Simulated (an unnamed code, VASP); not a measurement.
# AlP in two plane-wave programs

Wanted: the spread between two codes on one cell, functional and k mesh. The cell comes out of the VASP series on this material, whose earlier steps may have relaxed, scaled or displaced it; both programs get it as it stands.

Main program and level: unnamed code; plane waves, with VASP 6.6.1 beside it; relaxation of cell and atoms at LDA.

### 1. The structure

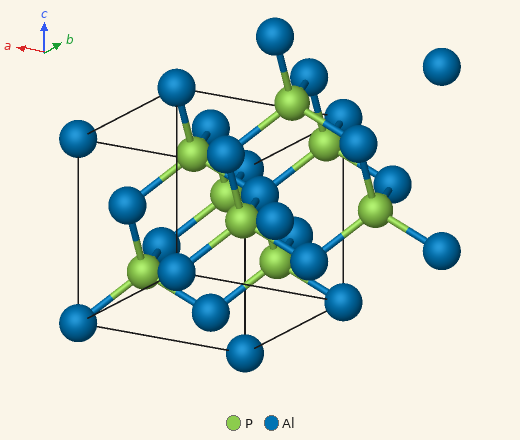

The cell as given, from a free direction (phosphorus green, aluminium blue). 1×2×1 cells are drawn. This picture shows the conventional cell, with its axes. Bonds to atoms that aren't drawn are left out. Some periodic images of atoms are drawn too.

Structure file:

```cif
data_structure
_symmetry_space_group_name_H-M 'F-43m'
_symmetry_Int_Tables_number 216
_cell_length_a 5.4350
_cell_length_b 5.4350
_cell_length_c 5.4350
_cell_angle_alpha 90.000
_cell_angle_beta 90.000
_cell_angle_gamma 90.000
_cell_volume 160.55
loop_
_atom_site_label
_atom_site_type_symbol
_atom_site_symmetry_multiplicity
_atom_site_Wyckoff_symbol
_atom_site_fract_x
_atom_site_fract_y
_atom_site_fract_z
_atom_site_occupancy
P1 P 4 d 0.25000 0.25000 0.75000 1
Al1 Al 4 a 0.00000 0.00000 0.00000 1
```

### 2. VASP: relaxation of cell and atoms, LDA

The relaxed volume is the usual yardstick between codes: its relative difference is about their pressure difference at one cell divided by the bulk modulus.

Lines of VASP's logs that name or quote its potential files are left out.

INCAR reads:

```
SYSTEM = AlP
PREC = Accurate
ENCUT = 450
EDIFF = 1E-06
NELM = 100
ISMEAR = 0
SIGMA = 0.03
LREAL = .FALSE.
ALGO = Normal
GGA = CA
NBANDS = 10
LORBIT = 11
LWAVE = .FALSE.
LCHARG = .FALSE.
KPAR = 4
IBRION = 2
NSW = 50
ISIF = 3
EDIFFG = -0.006
```

POSCAR reads:

```
AlP
1.0
    0.0000000000      2.7175219574      2.7175219574
    2.7175219574      0.0000000000      2.7175219574
    2.7175219574      2.7175219574      0.0000000000
P Al
1 1
Direct
    0.2500000000      0.2500000000      0.2500000000
    0.0000000000      0.0000000000      0.0000000000
```

KPOINTS reads:

```
Automatic mesh
0
Gamma
8 8 8
0 0 0
```

PAW data sets: P and Al (LDA family, release 64).

On the command line:

```console
$ mpirun -np 4 vasp_std
```

Numbers of over 12 decimals in the logs are rounded to 6 here.

The program printed:

```text
[banner, memory and clock lines left out]
running    4 mpi-ranks, on    1 nodes
 distrk:  each k-point on    1 cores,    4 groups
 distr:  one band on    1 cores,    1 groups

 POSCAR found type information on POSCAR P Al
 POSCAR found :  2 types and       2 ions
 LDA part: xc-table for (Slater(with rela. corr.)+CA(PZ))
 , standard interpolation
 POSCAR, INCAR and KPOINTS ok, starting setup
 FFT: planning ... GRIDC
 FFT: planning ... GRID_SOFT
 FFT: planning ... GRID
 WAVECAR not read
 entering main loop
       N       E                     dE             d eps       ncg     rms          rms(c)
DAV:   1     0.935932016874E+01    0.93593E+01   -0.29064E+03   588   0.541E+02
DAV:   2    -0.110670153553E+02   -0.20426E+02   -0.19728E+02   804   0.883E+01
DAV:   3    -0.118437129200E+02   -0.77670E+00   -0.77561E+00   736   0.173E+01
DAV:   4    -0.118494667625E+02   -0.57538E-02   -0.57532E-02   748   0.180E+00
DAV:   5    -0.118495172502E+02   -0.50488E-04   -0.50487E-04   698   0.147E-01    0.470E+00
DAV:   6    -0.114832108568E+02    0.36631E+00   -0.73018E-01   644   0.337E+00    0.293E+00
DAV:   7    -0.114174386953E+02    0.65772E-01   -0.23290E-01   728   0.204E+00    0.146E+00
DAV:   8    -0.114123686550E+02    0.50700E-02   -0.17803E-02   626   0.660E-01    0.186E-01
DAV:   9    -0.114122070498E+02    0.16161E-03   -0.11867E-03   632   0.185E-01    0.574E-02
DAV:  10    -0.114122205441E+02   -0.13494E-04   -0.41903E-05   680   0.365E-02    0.171E-02
DAV:  11    -0.114122225614E+02   -0.20172E-05   -0.45106E-06   668   0.122E-02    0.130E-02
DAV:  12    -0.114122223286E+02    0.23275E-06   -0.14457E-06   342   0.528E-03
   1 F= -.11412222E+02 E0= -.11412222E+02  d E =-.114122E+02
 curvature:   0.00 expect dE= 0.000E+00 dE for cont linesearch  0.000E+00
 trial: gam= 0.00000 g(F)=  0.145E-50 g(S)=  0.472E-07 ort = 0.000E+00 (trialstep = 0.100E+01)
 search vector abs. value=  0.473E-07
 reached required accuracy - stopping structural energy minimisation
```

Hardware: 4 MPI ranks of Intel Xeon 6975P-C (Granite Rapids), shared host.

Parts of OUTCAR (step 2):

```text
ion  position               nearest neighbor table
   1  0.250  0.250  0.250-   2 2.35   2 2.35   2 2.35   2 2.35
   2  0.000  0.000  0.000-   1 2.35   1 2.35   1 2.35   1 2.35

  LATTYP: Found a face centered cubic cell.
 ALAT       =     5.4350439148

 Subroutine GETGRP returns: Found 24 space group operations
 (whereof 24 operations were pure point group operations)

The static configuration has the point symmetry T_d .

 Found     29 irreducible k-points:

   k-points           NKPTS =     29   k-points in BZ     NKDIM =     29   number of bands    NBANDS=     10

   dimension x,y,z NGX =    28 NGY =   28 NGZ =   28
   dimension x,y,z NGXF=    56 NGYF=   56 NGZF=   56

   ENCUT  =  450.0 eV  33.07 Ry    5.75 a.u.   6.65  6.65  6.65*2*pi/ulx,y,z

   NELECT =       8.0000    total number of electrons

 k-points in reciprocal lattice and weights: Automatic mesh
   0.00000000  0.00000000  0.00000000       0.002
   0.12500000  0.00000000  0.00000000       0.016
   0.25000000  0.00000000  0.00000000       0.016
   0.37500000  0.00000000  0.00000000       0.016
   0.50000000  0.00000000  0.00000000       0.008
   0.12500000  0.12500000  0.00000000       0.012
   0.25000000  0.12500000  0.00000000       0.047
   0.37500000  0.12500000  0.00000000       0.047
   0.50000000  0.12500000  0.00000000       0.047
[...]
-0.37500000  0.50000000  0.12500000       0.023
  -0.25000000  0.50000000  0.25000000       0.012

 average (electrostatic) potential at core
       1 -83.6257       2 -73.1282

 E-fermi :   4.7558

 k-point     1 :       0.0000    0.0000    0.0000
  band No.  band energies     occupation
      1      -7.0070      2.00000
      2       4.5777      2.00000
      3       4.5777      2.00000
      4       4.5777      2.00000
      5       7.8137      0.00000
      6       9.0690      0.00000
      7       9.0690      0.00000
      8       9.0690      0.00000
      9      13.4059      0.00000
    ...

 k-point     2 :       0.1250    0.0000    0.0000
  band No.  band energies     occupation
      1      -6.8309      2.00000
      2       3.3264      2.00000
      3       4.4257      2.00000
      4       4.4257      2.00000
      5       8.2194      0.00000
      6       9.3569      0.00000
      7       9.3569      0.00000
      8       9.6075      0.00000
      9      12.8890      0.00000
    ...

 k-point     3 :       0.2500    0.0000    0.0000
  band No.  band energies     occupation
      1      -6.3340      2.00000
      2       1.3428      2.00000
      3       4.1259      2.00000
      4       4.1259      2.00000
      5       7.8168      0.00000
      6       9.6608      0.00000
      7       9.6608      0.00000
      8      11.4473      0.00000
      9      12.8570      0.00000
    ...

  Total       -0.0008079     -0.0008079     -0.0008079      0.0000000      0.0000000     -0.0000000
  in kB       -0.0322510     -0.0322510     -0.0322510      0.0000000      0.0000000     -0.0000000
  external PRESSURE =      -0.0322510 kB  Pullay stress =       0.0000000 kB

  energy-cutoff  :      450.00
  volume of cell :       40.14
      direct lattice vectors                 reciprocal lattice vectors
     0.000000000  2.717521957  2.717521957    -0.183991154  0.183991154  0.183991154
     2.717521957  0.000000000  2.717521957     0.183991154 -0.183991154  0.183991154
     2.717521957  2.717521957  0.000000000     0.183991154  0.183991154 -0.183991154

 POSITION                                       TOTAL-FORCE (eV/Angst)
 -----------------------------------------------------------------------------------
      1.35876      1.35876      1.35876        -0.000000     -0.000000      0.000000
      0.00000      0.00000      0.00000         0.000000      0.000000     -0.000000
 -----------------------------------------------------------------------------------
    total drift:                               -0.000000     -0.000000     -0.000000

  FREE ENERGIE OF THE ION-ELECTRON SYSTEM (eV)
  ---------------------------------------------------
  free  energy   TOTEN  =       -11.4122223286 eV

  energy  without entropy=      -11.4122223286  energy(sigma->0) =      -11.41222233

 reached required accuracy - stopping structural energy minimisation

 total charge
# of ion       s       p       d       tot
------------------------------------------
    1        1.015   1.603   0.000   2.617
    2        0.404   0.399   0.000   0.803
--------------------------------------------------
tot          1.419   2.001   0.000   3.420

[... 3 further parts left out ...]
```

CONTCAR:

```
AlP
   1.00000000000000
     0.0000000000000000    2.7175219573999998    2.7175219573999998
     2.7175219573999998    0.0000000000000000    2.7175219573999998
     2.7175219573999998    2.7175219573999998    0.0000000000000000
  P               Al
     1     1
Direct
     0.2500000000000000    0.2500000000000000    0.2500000000000000
     0.0000000000000000    0.0000000000000000    0.0000000000000000
```

### 3. The unnamed code: relaxation of cell and atoms, LDA

The unnamed code runs on its default PAW (the set named soft_2) files.

The same cell, functional (in two slightly different forms), mesh and smearing now go to the unnamed code, which takes its cutoff from its data sets.

input.yaml reads:

```yaml
crystal:
  lattice:
    - [0.0, 2.7175219574, 2.7175219574]
    - [2.7175219574, 0.0, 2.7175219574]
    - [2.7175219574, 2.7175219574, 0.0]
  atoms:
    - { symbol: P, position: [0.25, 0.25, 0.25] }
    - { symbol: Al, position: [0.0, 0.0, 0.0] }
hamiltonian:
  xc: lda
  pseudopotentials: { kind: paw }
kpoints:
  mp_grid: { grid: [8, 8, 8] }
scf:
  occupations: { method: gaussian, width: 0.03 }
relax:
  f_tol: 0.01
  max_steps: 60
  cell: { stress_tol: 0.05 }
output:
  forces: true
  stress: true
  write_density: true
  write_potential: true
  elf: true
  volumetric_format: npy
```

On the command line:

```console
$ dft run input.yaml --threads 4 --pin off --max-ram 9216MiB --backend cpu --events-out ev --progress --plain --runs-dir out
```

The program printed:

```text
Engine: dft, aarch64-unknown-linux-gnu
Pseudopotentials: kind: paw
Pseudopotential: P, paw, valence charge 5, recommended cutoff 420 eV (normal), P.paw
Pseudopotential: Al, paw, valence charge 3, recommended cutoff 420 eV (normal), Al.paw
Functional definition: SPW92
  exchange = slater_x
  correlation = pw_c
Crystal: 2 atoms, lattice volume = 40.137 Å³
Basis set: ecut = 420 eV, 749 PW (Γ)
Bands: 8, of which v1, the nominal top of the filled ones, is band 4 counted from 1 (3 counted from 0)
Symmetry: 24 space group operations
Space group: F-43m (ITA 216), of the structure as read, at distance tolerance 3.4e-5 Å
k-points: 29 of 512 (time reversal used)
Non-local potential: P, projectors of the file, l = 0: 2, l = 1: 2, l = 2: 2
Non-local potential: Al, projectors of the file, l = 0: 2, l = 1: 2, l = 2: 1
PAW form: soft (Blöchl's): semilocal exchange-correlation on the pseudo side does not see the compensation charge
PAW frozen core: P, regenerated for the run's functional, and the local potential with it (the file was generated under x = pbe(κ = 0.804, μ = 0.219515), c = pbe(β = 0.066725))
PAW frozen core: Al, regenerated for the run's functional, and the local potential with it (the file was generated under x = pbe(κ = 0.804, μ = 0.219515), c = pbe(β = 0.066725))
PAW one-centre angular grid: P, 110 points (default); XC on 64 Gauss nodes
PAW one-centre angular grid: Al, 110 points (default); XC on 64 Gauss nodes
Initial density: superposition of atomic densities (neutral atoms: chi_scale 0, normalization atom), corrected by the library's trained network
Initial wavefunctions: pseudopotential atomic-orbital guess
Functional: x = slater, c = lda
SCF iter   1: F=—  HF=-1240.043631 eV  |F-HF|=—  |Δ(HF+E_count)|=         —  Δρ=4.29e-3  dr2=7.32e-3  ethr=1.77e-3  ⟨swp⟩=6.4  Hψ=2248  notcnv=0
preconditioner: auto → none  [insulator: Δε(μ)=1.385 eV  Ē_g=9.932 eV  σ=0.030 eV  W_gap=1.00  n_scr=8 (ndim 8)  ℏωp=16.6 eV  f_vac=0.000  D(μ)=0.00/eV (n_scr^D=0)  ε∞_Penn≈3.8]
SCF iter   2: F=—  HF=-1240.041528 eV  |F-HF|=—  |Δ(HF+E_count)|=   2.10e-3  Δρ=1.93e-3  dr2=8.99e-4  ethr=9.15e-5  ⟨swp⟩=2.5  Hψ=638  notcnv=0
SCF iter   3: F=—  HF=-1240.041343 eV  |F-HF|=—  |Δ(HF+E_count)|=   1.85e-4  Δρ=4.82e-4  dr2=7.97e-5  ethr=1.12e-5  ⟨swp⟩=1.8  Hψ=294  notcnv=0
SCF iter   4: F=—  HF=-1240.041331 eV  |F-HF|=—  |Δ(HF+E_count)|=   1.28e-5  Δρ=3.24e-5  dr2=3.59e-7  ethr=9.96e-7  ⟨swp⟩=2.0  Hψ=322  notcnv=0
iter 5 did not close the SCF: its close was put off for the readings that it lacked (scf_convergence_deferred on its scf_iter line)
SCF iter   5: F=-1240.041331 eV  HF=-1240.041331 eV  |F-HF|=7.72e-9  |Δ(HF+E_count)|=   9.53e-8  Δρ=6.98e-6  dr2=1.57e-8  ethr=4.49e-9  ⟨swp⟩=2.1  Hψ=365  notcnv=0
SCF iter   6: F=-1240.041331 eV  HF=-1240.041331 eV  |F-HF|=1.25e-10  |Δ(HF+E_count)|=   4.85e-9  Δρ=6.06e-7  dr2=2.36e-10  ethr=1.97e-10  ⟨swp⟩=6.1  Hψ=1222  notcnv=0
SCF 1 converged in 6 iterations: F = -1240.041331 eV  dr2 = 2.36e-10
  greatest PAW one-centre occupation: 0.777 electrons in one spin orbital (limit 2), on the P atom at site 0 (counted from 0), in its partial waves of l = 0
relax step   1: F+E_penalty+E_count = -1240.04133056 eV  Δ(F+E_penalty+E_count) = +0.000e0 eV  max|allowed force component| = 1.850e-16 eV/Å  Δτ_max = 0.0000 Å  P = -0.055 GPa  Ω = 40.137 Å³  (6 SCF iters, dr2 threshold 1.00e-7 eV, accepted)
[...]
relax step   2: F+E_penalty+E_count = -1240.04133980 eV  Δ(F+E_penalty+E_count) = -9.238e-6 eV  max|allowed force component| = 5.089e-17 eV/Å  Δτ_max = 0.0000 Å  P = -0.015 GPa  Ω = 40.119 Å³  energy of the carried Pulay correction = +5.331e-6 eV  (3 SCF iters, dr2 threshold 7.57e-9 eV, accepted)
[...]
relax step   3: F+E_penalty+E_count = -1240.04133980 eV  Δ(F+E_penalty+E_count) = -4.113e-10 eV  max|allowed force component| = 6.939e-17 eV/Å  Δτ_max = 0.0000 Å  P = -0.015 GPa  Ω = 40.119 Å³  stress off target by 1.48e-2 GPa  SCF on the basis re-selected at this cell (its energy is not comparable with the rows above)  (4 SCF iters)
basis re-selected at this cell: Δ(F+E_penalty+E_count) = -4.113e-10 eV, ΔP = -0.000 GPa vs the last step (what re-selecting the basis moved, of the pressure what is left beyond the Pulay correction that the steps carried, after the strain that the cell walked since its last selection, with what the two solves' SCF thresholds leave and, on support functions, any second-order correction that the steps lacked; it is no  [...]
SCF converged after 4 iterations
Free energy (F): -1240.041340 eV
Harris-Foulkes:  -1240.041340 eV  (|F-HF|=2.05e-12)
Internal energy: -1240.041340 eV  (E = F + TS)
E sigma→0 (E₀):  -1240.041340 eV
Fermi energy:    5.712872 eV
--- Per-component energies (eV) ---
  E_band       = 4.069030
  E_kinetic    = 94.518322
  E_local      = -83.076856  (includes V_loc(G=0)·N_el)
  E_nonlocal   = 46.742450
  E_hartree    = 24.526715
  E_xc         = -100.917269
  E_vxc        = -90.669762  (∫ρ·V_xc dr)
  E_paw        = -983.600520  (= ΣΔE_a)
  E_vpaw       = -12.498552  (= ΣTr[D̂ρ^β])
  E_aug_tail   = -0.000001  (compensation charges beyond the density's cutoff)
  E_ewald      = -238.407248
  E_core_change = 0.173068  (= ΣΔE_core)
  E_smearing   = -0.000000  (= −TS)
  E_closure    = 0.000000  (closes the sum)
  Σ components = -1240.041340   (vs F -1240.041340, Δ=0.00e0)
--- Forces (eV/Å), atoms counted from 1 ---
  atom   1  P     -0.00000000     0.00000000     0.00000000
  atom   2  Al     0.00000000    -0.00000000    -0.00000000
  max |Σ_I F_I| component: 2.78e-17 eV/Å
--- Stress (GPa, compression-positive) ---
       -0.014793      -0.000000       0.000000
       -0.000000      -0.014793       0.000000
        0.000000       0.000000      -0.014793
  P = ⅓ Tr σ = -0.0148 GPa (-0.148 kbar)
--- Band table (eV; the first three rows and the last of 29) ---
  k-point 0: bands = ["-6.5870", "5.0030", "5.0030", "5.0030", "8.2301", "9.4978", "9.4978", "9.4978"]
  k-point 1: bands = ["-6.4111", "3.7514", "4.8516", "4.8516", "8.6415", "9.7843", "9.7843", "10.0307"]
  k-point 2: bands = ["-5.9149", "1.7686", "4.5527", "4.5527", "8.2403", "10.0856", "10.0856", "11.8701"]
  k-point 28: bands = ["-4.1220", "0.0098", "1.7411", "2.1082", "9.2226", "10.9113", "11.0195", "11.3038"]
--- Relaxed structure (2 steps of the walk, 2 accepted, 1 SCFs on fresh bases) ---
  F+E_penalty+E_count = -1240.04133980 eV   max|allowed force component| = 6.939e-17 eV/Å   (the final SCF, on the basis selected at the relaxed cell)
  cell:  # Å, volume = 40.1194 Å³
    - [0, 2.717116, 2.717116]
    - [2.717116, 0, 2.717116]
    - [2.717116, 2.717116, 0]
  atoms:
    - { symbol: P, position: [0.25, 0.25, 0.25] }
    - { symbol: Al, position: [0, 0, 0] }
```

The job ended after 1.2 s (4 threads of Arm Neoverse V1, shared host; peak memory 0.29 GiB).

### 4. Differences

Known differences besides the PAW data sets themselves: the two LDA forms differ slightly; both relaxations stop at a tolerance, which leaves soft axes loose, and VASP keeps its plane-wave basis; the cutoff is 420 eV in the unnamed code and 450 eV in VASP; the unnamed code makes its cores anew for this functional, VASP keeps those of its LDA data sets; the unnamed code adds a Pulay correction to the stress that steers its cell, VASP none. Total energies have different zeros and are not compared.

Compared:

```
                                         quantity  unnamed  VASP  difference
                                      volume (Å³)   40.12  40.14     -0.04 %
edge a after relaxation, in the typed setting (Å)   3.843  3.843     -0.02 %
```

The walks stopped with -0.01 GPa left in the unnamed code and 0.00 GPa in VASP; each walk ends within a tolerance, so the volume difference is uncertain by about these residues over the bulk modulus, most in soft cells.

### 5. What came out

```yaml
difference_in_volume_relaxation_of_cell_and_atoms_lda: -0.045 %
```

The difference in volume is -0.045 % (relaxation of cell and atoms, LDA), within the 1.2 % picked in this series as the mark of a large difference, as far as the stopping tolerances let one tell. Differences of this kind measure data sets and numerical settings, not the functional's error against experiment.

[Lines on the potential files, build, host, timing and source positions are cut from VASP's logs without a mark.]

[Logs are printed without paths, hosts, clocks, repeated set-up lines and the standing remarks that a program may print on its own settings, such as how far it seeks lower states.]

[Hosts, paths, dates, database ids (printed as entryN), source tags and the programs' standing remarks are cut or masked in the printed files.]
